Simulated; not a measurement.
## Molecular dynamics, with input and output: CH₃F₂OSb (part 1 of 2)

CH₃F₂OSb, SMILES C[O][Sb]([F])[F], computed with RKS revPBE-d4/def2-SVP.

The geometry comes from this level: PBE0-D4/def2-TZVP. Figures and captions count atoms from 1; the log counts them from 0 in places.

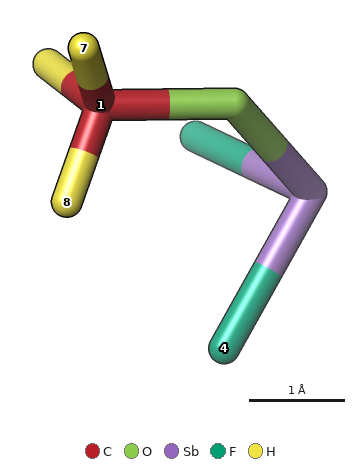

Figure 1. The starting structure (stick view, seen at a tilt; atoms are numbered from 1 in the order of the input). Sticks mark near contacts. Bond lengths as drawn: C–H 1.09 Å, C–O 1.42 Å, F–Sb 1.90 Å and O–Sb 1.92 Å.

Input
```yaml
crystal:
  periodic: [false, false, false]
  atoms:
    - {symbol: C, position_ang: [-0.360568, -0.642329, 0.798109]}
    - {symbol: O, position_ang: [0.855497, -0.673628, 0.064541]}
    - {symbol: Sb, position_ang: [1.269419, 0.579163, -1.323995]}
    - {symbol: F, position_ang: [-0.405696, 0.476790, -2.221665]}
    - {symbol: F, position_ang: [0.757192, 2.144478, -0.370208]}
    - {symbol: H, position_ang: [-0.469504, 0.298139, 1.344772]}
    - {symbol: H, position_ang: [-0.330167, -1.467009, 1.512232]}
    - {symbol: H, position_ang: [-1.224072, -0.772703, 0.140415]}
basis:
  gaussian: {orbitals: def2-SVP}
hamiltonian: {xc: {name: revPBE}, dispersion: d4}
md: {timestep: 0.5 fs, n_steps: 30, ensemble: nvt_nose_hoover, temperature: 1000, initial_velocities: maxwell_boltzmann, seed: 760}
```

Hardware: 4 threads of Arm Neoverse V1, 23 GiB of memory available, shared host.

Launched with:
```bash
dft run in.yaml --threads 4 --pin off --events-out ev --progress --plain --max-ram 10444MiB
```

The program's output
```
Functional definition: revPBE
  name "revPBE"
  cite "Zhang & Yang, Phys. Rev. Lett. 80, 890 (1998) doi:10.1103/PhysRevLett.80.890"
  cite "Perdew, Burke & Ernzerhof, Phys. Rev. Lett. 77, 3865 (1996) doi:10.1103/PhysRevLett.77.3865"
  parameter kappa = 1.245
  parameter beta = 0.06672455060314922
  exchange = pbe_x(kappa = kappa, mu = beta*pi^2/3)
  correlation = pbe_c(beta = beta)
1087 factors; their error is unknown
mean field evaluation 1: about -15087.3384 eV, gradient 7.1e1 eV
mean field evaluation 2: about -15020.4884 eV, gradient 1.8e2 eV
mean field evaluation 4: about -15096.9283 eV, gradient 1.6e1 eV
mean field evaluation 8: about -15097.3627 eV, gradient 4.1e-2 eV
mean field evaluation 16: about -15097.3171 eV, gradient 7.2e-5 eV
mean field -15097.31708891 eV, -554.8161696883 hartree, gradient 7.2e-5 eV, S^2 0.000000; 0 other end points of the search recorded, 0 dependent functions left out
the calculation of the forces begins
reference -15097.31712898 eV, -554.8161711608 hartree; 29, 29 occupied and 68, 68 virtual orbitals, 1087 factors
md step     0: t =     0.00 fs  T =  1000.0 K  F+E_penalty+E_count = -15097.81733871 eV  E_kin = 0.775560 eV  conserved = -15097.04177872 eV  (27 SCF iters)
these checks for a lower state are left out or cut short: starts, cluster_reference, orbital_swaps, neighbouring_geometries, increment
1087 factors; their error is unknown
mean field -15097.32511459 eV, -554.8164646266 hartree, gradient 1.1e-5 eV, S^2 0.000000; 0 other end points of the search recorded, 0 dependent functions left out
the calculation of the forces begins
reference -15097.32515459 eV, -554.8164660966 hartree; 29, 29 occupied and 68, 68 virtual orbitals, 1087 factors
md step     1: t =     0.50 fs  T =  1009.3 K  F+E_penalty+E_count = -15097.82444490 eV  E_kin = 0.782740 eV  conserved = -15097.04170500 eV  (31 SCF iters, 3 dispersion substeps)
[... from here on the SCF iterations and repeated set-up lines of each step are left out, up to the last step ...]
md step     2: t =     1.00 fs  T =   981.2 K  F+E_penalty+E_count = -15097.80213487 eV  E_kin = 0.760944 eV  conserved = -15097.04119082 eV  (30 SCF iters, 3 dispersion substeps)
md step     3: t =     1.50 fs  T =   924.4 K  F+E_penalty+E_count = -15097.75743716 eV  E_kin = 0.716953 eV  conserved = -15097.04048484 eV  (31 SCF iters, 3 dispersion substeps)
md step     4: t =     2.00 fs  T =   852.4 K  F+E_penalty+E_count = -15097.70083061 eV  E_kin = 0.661063 eV  conserved = -15097.03977156 eV  (31 SCF iters, 3 dispersion substeps)
md step     5: t =     2.50 fs  T =   779.0 K  F+E_penalty+E_count = -15097.64328125 eV  E_kin = 0.604132 eV  conserved = -15097.03916082 eV  (31 SCF iters, 3 dispersion substeps)
md step     6: t =     3.00 fs  T =   716.5 K  F+E_penalty+E_count = -15097.59436365 eV  E_kin = 0.555677 eV  conserved = -15097.03871108 eV  (31 SCF iters, 3 dispersion substeps)
md step     7: t =     3.50 fs  T =   674.1 K  F+E_penalty+E_count = -15097.56119475 eV  E_kin = 0.522784 eV  conserved = -15097.03845555 eV  (31 SCF iters, 3 dispersion substeps)
md step     8: t =     4.00 fs  T =   656.9 K  F+E_penalty+E_count = -15097.54782946 eV  E_kin = 0.509486 eV  conserved = -15097.03841571 eV  (31 SCF iters, 3 dispersion substeps)
md step     9: t =     4.50 fs  T =   665.8 K  F+E_penalty+E_count = -15097.55488633 eV  E_kin = 0.516387 eV  conserved = -15097.03860757 eV  (31 SCF iters, 3 dispersion substeps)
md step    10: t =     5.00 fs  T =   696.8 K  F+E_penalty+E_count = -15097.57931843 eV  E_kin = 0.540438 eV  conserved = -15097.03903442 eV  (31 SCF iters, 3 dispersion substeps)
md step    11: t =     5.50 fs  T =   741.4 K  F+E_penalty+E_count = -15097.61444168 eV  E_kin = 0.574985 eV  conserved = -15097.03966775 eV  (31 SCF iters, 3 dispersion substeps)
md step    12: t =     6.00 fs  T =   787.0 K  F+E_penalty+E_count = -15097.65053010 eV  E_kin = 0.610394 eV  conserved = -15097.04041488 eV  (31 SCF iters, 3 dispersion substeps)
md step    13: t =     6.50 fs  T =   819.7 K  F+E_penalty+E_count = -15097.67644717 eV  E_kin = 0.635718 eV  conserved = -15097.04108640 eV  (31 SCF iters, 3 dispersion substeps)
md step    14: t =     7.00 fs  T =   827.5 K  F+E_penalty+E_count = -15097.68272559 eV  E_kin = 0.641771 eV  conserved = -15097.04139811 eV  (31 SCF iters, 3 dispersion substeps)
md step    15: t =     7.50 fs  T =   806.3 K  F+E_penalty+E_count = -15097.66589321 eV  E_kin = 0.625353 eV  conserved = -15097.04107431 eV  (31 SCF iters, 3 dispersion substeps)
md step    16: t =     8.00 fs  T =   764.5 K  F+E_penalty+E_count = -15097.63234738 eV  E_kin = 0.592902 eV  conserved = -15097.04007351 eV  (31 SCF iters, 3 dispersion substeps)
md step    17: t =     8.50 fs  T =   722.5 K  F+E_penalty+E_count = -15097.59844871 eV  E_kin = 0.560375 eV  conserved = -15097.03879697 eV  (29 SCF iters, 3 dispersion substeps)
md step    18: t =     9.00 fs  T =   705.3 K  F+E_penalty+E_count = -15097.58411885 eV  E_kin = 0.546972 eV  conserved = -15097.03796971 eV  (32 SCF iters, 3 dispersion substeps)
md step    19: t =     9.50 fs  T =   728.3 K  F+E_penalty+E_count = -15097.60203688 eV  E_kin = 0.564853 eV  conserved = -15097.03811400 eV  (32 SCF iters, 3 dispersion substeps)
md step    20: t =    10.00 fs  T =   789.1 K  F+E_penalty+E_count = -15097.65001215 eV  E_kin = 0.611959 eV  conserved = -15097.03910523 eV  (32 SCF iters, 3 dispersion substeps)
md step    21: t =    10.50 fs  T =   868.5 K  F+E_penalty+E_count = -15097.71270547 eV  E_kin = 0.673566 eV  conserved = -15097.04033188 eV  (32 SCF iters, 3 dispersion substeps)
md step    22: t =    11.00 fs  T =   942.1 K  F+E_penalty+E_count = -15097.77056007 eV  E_kin = 0.730685 eV  conserved = -15097.04122512 eV  (31 SCF iters, 3 dispersion substeps)
md step    23: t =    11.50 fs  T =   990.9 K  F+E_penalty+E_count = -15097.80852691 eV  E_kin = 0.768484 eV  conserved = -15097.04156375 eV  (31 SCF iters, 3 dispersion substeps)
md step    24: t =    12.00 fs  T =  1006.0 K  F+E_penalty+E_count = -15097.81990395 eV  E_kin = 0.780185 eV  conserved = -15097.04141736 eV  (31 SCF iters, 3 dispersion substeps)
md step    25: t =    12.50 fs  T =   988.5 K  F+E_penalty+E_count = -15097.80572638 eV  E_kin = 0.766637 eV  conserved = -15097.04096414 eV  (31 SCF iters, 3 dispersion substeps)
md step    26: t =    13.00 fs  T =   946.3 K  F+E_penalty+E_count = -15097.77223026 eV  E_kin = 0.733905 eV  conserved = -15097.04037248 eV  (31 SCF iters, 3 dispersion substeps)
md step    27: t =    13.50 fs  T =   890.5 K  F+E_penalty+E_count = -15097.72822696 eV  E_kin = 0.690672 eV  conserved = -15097.03976708 eV  (31 SCF iters, 3 dispersion substeps)
md step    28: t =    14.00 fs  T =   833.2 K  F+E_penalty+E_count = -15097.68303691 eV  E_kin = 0.646174 eV  conserved = -15097.03923401 eV  (32 SCF iters, 3 dispersion substeps)
md step    29: t =    14.50 fs  T =   784.8 K  F+E_penalty+E_count = -15097.64500307 eV  E_kin = 0.608696 eV  conserved = -15097.03883321 eV  (32 SCF iters, 3 dispersion substeps)
these checks for a lower state are left out or cut short: starts, cluster_reference, orbital_swaps, neighbouring_geometries, increment
1087 factors; their error is unknown
mean field -15097.15651864 eV, -554.8102688397 hartree, gradient 2.3e-5 eV, S^2 0.000000; 0 other end points of the search recorded, 0 dependent functions left out
the calculation of the forces begins
reference -15097.15655879 eV, -554.8102703153 hartree; 29, 29 occupied and 68, 68 virtual orbitals, 1087 factors
1087 factors; their error is unknown
mean field evaluation 256: about -15097.1971 eV, gradient 1.7e-1 eV
mean field -15097.15651864 eV, -554.8102688397 hartree, gradient 2.3e-5 eV, S^2 0.000000; 1 other end points of the search recorded, 0 dependent functions left out
the calculation of the forces begins
reference -15097.15655879 eV, -554.8102703153 hartree; 29, 29 occupied and 68, 68 virtual orbitals, 1087 factors
md step    30: t =    15.00 fs  T =   753.7 K  F+E_penalty+E_count = -15097.62044340 eV  E_kin = 0.584514 eV  conserved = -15097.03860890 eV  (30 SCF iters, 3 dispersion substeps)
```

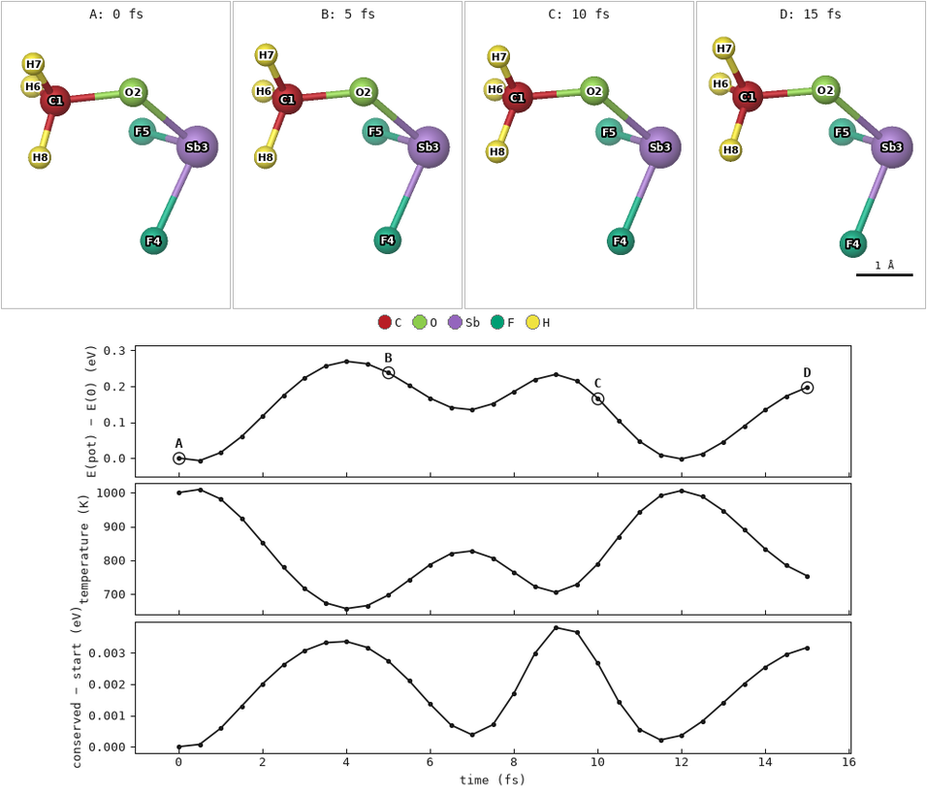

Figure 2. Frames of the molecular dynamics (ball-and-stick, seen at a tilt) above the curves, on which the letters mark them. The trajectory kept here has 31 frames over 15 fs. The temperature starts at 1000 K, ranges from 657 to 1009 K and averages 845 K over the second half. The potential energy ends 0.197 eV above its first value. The conserved quantity stays within 0.0038 eV. After an unweighted best fit of the last frame on the first, the root-mean-square displacement is 0.19 Å, and F5 has moved furthest (0.32 Å).

```
Total energy: -15097.62048355 eV, -554.8273192359 hartree
Atom 0 at    -0.366052    -0.798967     0.875575 Å, force    -0.176084    -1.021519     2.082392 eV/Å
Atom 1 at     0.841346    -0.746311     0.124038 Å, force    -0.121693     0.110221     0.038268 eV/Å
Atom 2 at     1.256154     0.574175    -1.324484 Å, force     1.113989     1.059857     1.237196 eV/Å
Atom 3 at    -0.374515     0.506141    -2.311166 Å, force    -1.239032    -0.060390    -0.567913 eV/Å
Atom 4 at     0.826587     2.343211    -0.401765 Å, force     0.157090    -1.240914    -0.512821 eV/Å
Atom 5 at    -0.560490     0.192257     1.450134 Å, force    -0.162042    -1.043676    -1.034109 eV/Å
Atom 6 at    -0.234771    -1.607454     1.773228 Å, force    -0.055801     1.418986    -1.787457 eV/Å
Atom 7 at    -1.231792    -1.202612     0.247359 Å, force     0.483573     0.777435     0.544444 eV/Å
Dipole moment:     0.295742    -0.283069    -0.083803 e Å
```

Trajectory as extended XYZ (Å, eV, eV/Å), 25 of the 31 frames kept, from step=0 to step=30
```
8
Properties=species:S:1:pos:R:3:forces:R:3 step=0 time_fs=0.0 energy=-15097.81734 temperature=1000.0
C    -0.3606   -0.6423    0.7981    0.2243  -0.0347  -0.1090
O     0.8555   -0.6736    0.0645    0.0569  -1.1346   0.9851
Sb    1.2694    0.5792   -1.3240    2.2177  -0.0825  -1.3170
F    -0.4057    0.4768   -2.2217   -1.4098  -0.0917  -0.7666
F     0.7572    2.1445   -0.3702   -0.4218   1.3247   0.8054
H    -0.4695    0.2981    1.3448   -0.1149   0.5158   0.3092
H    -0.3302   -1.4670    1.5122   -0.0390  -0.4463   0.4215
H    -1.2241   -0.7727    0.1404   -0.5134  -0.0509  -0.3286
8
Properties=species:S:1:pos:R:3:forces:R:3 step=1 time_fs=0.5 energy=-15097.82445 temperature=1009.3
C    -0.3583   -0.6490    0.7981    0.0720  -0.2252   0.5668
O     0.8540   -0.6742    0.0664    0.0878  -1.1250   0.8935
Sb    1.2682    0.5789   -1.3240    2.3299  -0.0188  -1.1942
F    -0.4007    0.4780   -2.2226   -1.5385  -0.0971  -0.8277
F     0.7599    2.1504   -0.3718   -0.4014   1.2423   0.7586
H    -0.4774    0.3081    1.3374   -0.0347   0.1491   0.2159
H    -0.3159   -1.4904    1.5326   -0.1305   0.2274  -0.1264
H    -1.2334   -0.7698    0.1476   -0.3846  -0.1526  -0.2866
8
Properties=species:S:1:pos:R:3:forces:R:3 step=2 time_fs=1.0 energy=-15097.80213 temperature=981.2
C    -0.3560   -0.6557    0.7983   -0.1141  -0.3140   1.1228
O     0.8525   -0.6750    0.0683    0.1176  -1.1147   0.8025
Sb    1.2671    0.5786   -1.3241    2.4349   0.0466  -1.0665
F    -0.3959    0.4792   -2.2236   -1.6626  -0.1023  -0.8872
F     0.7625    2.1566   -0.3732   -0.3795   1.1549   0.7091
H    -0.4855    0.3185    1.3305    0.0485  -0.2131   0.1288
H    -0.3020   -1.5133    1.5528   -0.2236   0.7883  -0.5887
H    -1.2436   -0.7673    0.1541   -0.2211  -0.2457  -0.2208
8
Properties=species:S:1:pos:R:3:forces:R:3 step=4 time_fs=2.0 energy=-15097.70083 temperature=852.4
C    -0.3514   -0.6693    0.7993   -0.5498  -0.2526   1.8389
O     0.8496   -0.6771    0.0726    0.1847  -1.0888   0.6174
Sb    1.2649    0.5780   -1.3242    2.6197   0.1772  -0.7970
F    -0.3869    0.4815   -2.2260   -1.8943  -0.1115  -1.0001
F     0.7676    2.1692   -0.3759   -0.3329   0.9683   0.6039
H    -0.5010    0.3369    1.3174    0.2047  -0.8264   0.0119
H    -0.2760   -1.5523    1.5879   -0.3908   1.5400  -1.2187
H    -1.2651   -0.7642    0.1657    0.1587  -0.4062  -0.0562
8
Properties=species:S:1:pos:R:3:forces:R:3 step=5 time_fs=2.5 energy=-15097.64328 temperature=779.0
C    -0.3493   -0.6762    0.8003   -0.7738  -0.1505   2.0242
O     0.8481   -0.6784    0.0749    0.2267  -1.0711   0.5204
Sb    1.2639    0.5777   -1.3243    2.6980   0.2396  -0.6560
F    -0.3828    0.4826   -2.2273   -2.0004  -0.1154  -1.0526
F     0.7701    2.1757   -0.3771   -0.3088   0.8709   0.5493
H    -0.5081    0.3435    1.3110    0.2704  -1.0499  -0.0100
H    -0.2643   -1.5667    1.6014   -0.4588   1.7509  -1.3990
H    -1.2755   -0.7640    0.1712    0.3467  -0.4744   0.0236
8
Properties=species:S:1:pos:R:3:forces:R:3 step=6 time_fs=3.0 energy=-15097.59436 temperature=716.5
C    -0.3474   -0.6831    0.8018   -0.9849  -0.0273   2.1184
O     0.8467   -0.6798    0.0772    0.2763  -1.0490   0.4188
Sb    1.2629    0.5774   -1.3244    2.7660   0.2984  -0.5113
F    -0.3789    0.4837   -2.2288   -2.0990  -0.1188  -1.1017
F     0.7725    2.1824   -0.3783   -0.2847   0.7716   0.4942
H    -0.5145    0.3475    1.3046    0.3244  -1.2103  -0.0073
H    -0.2537   -1.5769    1.6116   -0.5147   1.8701  -1.5025
H    -1.2852   -0.7649    0.1768    0.5164  -0.5348   0.0915
```
